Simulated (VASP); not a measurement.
# Where the states of SrIr₂ lie

SrIr₂ in the cubic space group Fd3̄m, with a = 7.600 Å. An LDA calculation by VASP (7 × 7 × 7 k-points). The cell was relaxed with LDA. Zero is the Fermi level.

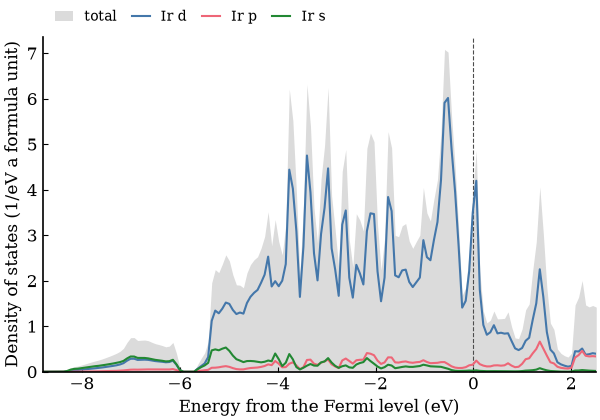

At the Fermi level there are 4.6 states per eV and formula unit; within 0.3 eV of it the states are mostly Ir d (about 85 %). From about −5.6 eV up to zero the filled states follow one another without a break and hold 19 electrons a formula unit; taken together they are mostly Ir d (about 75 %). The next group, from −8.3 to −6.0 eV, holds 1 electron: a mix of Ir s (45 %) and Ir d (35 %). The run's other 8 electrons a formula unit lie deeper. The curves by orbital and the shares of the total count only what lies inside spheres round the atoms; the rest lies between them. The run leaves out spin–orbit coupling, which for Ir splits and shifts bands noticeably.

Run time: 22 s on 4 MPI ranks of AMD EPYC 7R43 (Zen 3), shared host (VASP, SCF and DOS, LDA, SrIr2, 6 atoms, k-mesh 7×7×7, cutoff 400 eV).
